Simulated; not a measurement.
# Charge states of Tl_Zn in ZnS

Tl on a Zn site (Tl_Zn) in ZnS (F4̄3m), in a supercell of 54 atoms. The energies are r²SCAN results of an electronic-structure code. Formation energies are given with chemical potentials of the pure elements. For Zn that is the Zn-rich limit. Other conditions shift all charge states alike, by an amount that depends on the compounds of Tl too. The solid line is the lowest formation energy, dotted lines continue each charge state, and the slope is the charge.

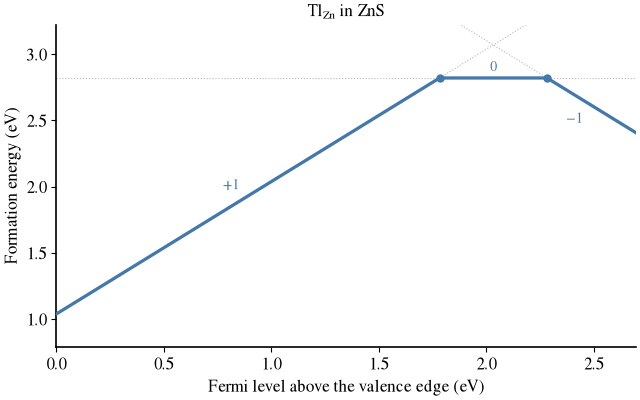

**Which charge state is the lowest with the Fermi level 1.1 eV above the valence edge, and what does the defect cost there?** +1, at 2.14 eV.

**Where is the level ε(0/−1)?** 2.28 eV above the valence edge, which is 0.41 eV below the conduction edge.

**Does it act as a donor or an acceptor when the Fermi level is in the middle of the gap?** As a donor: it is positively charged.

Charge states from +1 to −1 were run. Charged states carry corrections for the periodic images and the potential's zero, of up to 0.38 eV. The gap is 2.70 eV in r²SCAN, as a rule still less than the measured one. The chemical potential of Tl is that of the pure element; where a compound with the host's elements holds it more firmly, the true limit is lower, which raises all these energies alike and leaves the levels alone.

Unless a measurement is named, the values are calculated.

Wall times in the study that this comes from, which may hold more runs than are used here, all on 4 threads of Arm Neoverse V1, shared host:

| run | level | formula | atoms | charge | k-mesh | cutoff | runs | wall time |
| --- | --- | --- | --- | --- | --- | --- | --- | --- |
| relaxation of atoms | r2SCAN | TlZn26S27 | 54 | -1 | 1×1×1 | 500 eV | 1 | 6.4 min |
| relaxation of atoms | r2SCAN, spin-polarised | TlZn26S27 | 54 | 0 | 1×1×1 | 500 eV | 1 | 8.8 min |
| relaxation of atoms | r2SCAN | TlZn26S27 | 54 | +1 | 1×1×1 | 500 eV | 1 | 3.6 min |
| relaxation of atoms | r2SCAN, spin-polarised | TlZn26S27 | 54 | +1 | 1×1×1 | 500 eV | 1 | 13 min |
| relaxation of atoms and bands | r2SCAN | ZnS | 2 | 0 | 3×3×3 | 500 eV | 1 | 2.9 s |
| SCF, from a saved state | r2SCAN | TlZn26S27 | 54 | -1 | 2×2×2 | 500 eV | 1 | 4 min |
| SCF, from a saved state | r2SCAN, spin-polarised | TlZn26S27 | 54 | 0 | 2×2×2 | 500 eV | 3 | 7 to 7.8 min each |
| SCF and fields at the nuclei, from a saved state | r2SCAN, spin-polarised | TlZn26S27 | 54 | 0 | 2×2×2 | 500 eV | 1 | 7.7 min |
| SCF, from a saved state | r2SCAN | TlZn26S27 | 54 | +1 | 2×2×2 | 500 eV | 1 | 3.5 min |
| SCF and fields at the nuclei, from a saved state | r2SCAN, spin-polarised | TlZn26S27 | 54 | +1 | 2×2×2 | 500 eV | 1 | 8.5 min |
| SCF and bands | r2SCAN | ZnS | 2 | 0 | 6×6×6 | 500 eV | 1 | 2.7 s |
| place-levels (post-processing) | r2SCAN | TlZn26S27 | 54 | 0 | – | – | 1 | 0.5 s |

Each time is that of one step. Some steps read the files of earlier runs, which need not all be listed here.
